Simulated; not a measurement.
# Magnetic order in a calculation of MgFeSiO₄

MgFeSiO₄ in the orthorhombic space group Pnma. Collinear spins, PBEsol+U. Arrows show the moments; their direction in space is only a way to draw them. Other atoms are drawn small. Thin lines mark a cell that repeats in the calculation.

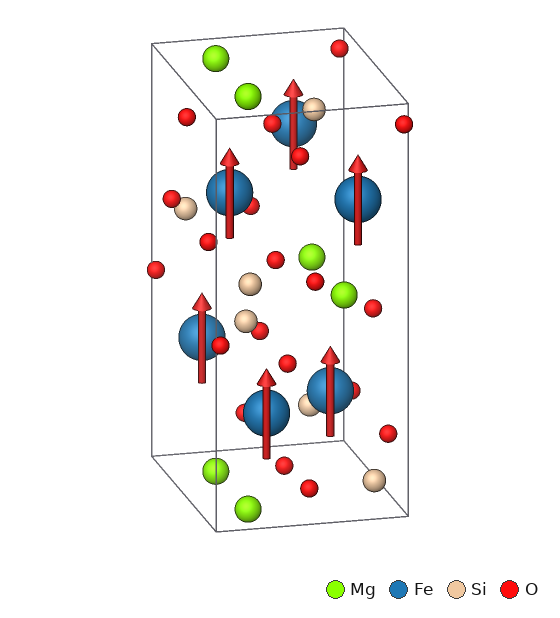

The Fe atoms carry 3.46 μB each, as the program attributes them to the atoms. All Fe moments point the same way: the order is ferromagnetic. Whether this order is the lowest in energy takes runs of other orders to tell.

The run (SCF, PBEsol+U, spin-polarised, MgFeSiO4, 28 atoms, k-mesh 6×6×4, cutoff 420 eV) took 68 s on 16 threads of Arm Neoverse V2, shared host.
